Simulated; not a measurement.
# The crystal structure of SnSb

SnSb in the tetragonal space group P4/nmm, a = 5.139 Å and c = 4.171 Å. Cell and atoms were relaxed with PBEsol.

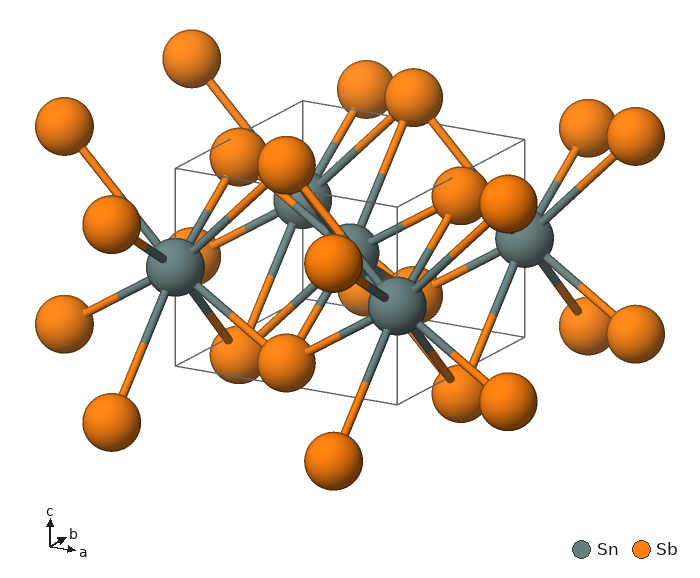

The frame is the conventional cell. Atoms beyond the cell are drawn where they complete the neighbours of those inside.

Each Sn has eight Sb neighbours, four at 3.03 Å and four at 3.63 Å. Each Sb is bound to eight Sn. The bonds link all atoms into one three-dimensional net.

The conventional cell holds 2 formula units in 110.2 Å³, which makes a density of 7.25 g/cm³. Whether SnSb takes this structure at room conditions isn't tested here.

Cost of the run (cell relaxation, PBEsol, SnSb, 4 atoms, k-mesh 8×8×10, cutoff 420 eV): 20 s of wall time on 4 threads of Arm Neoverse V1, shared host.
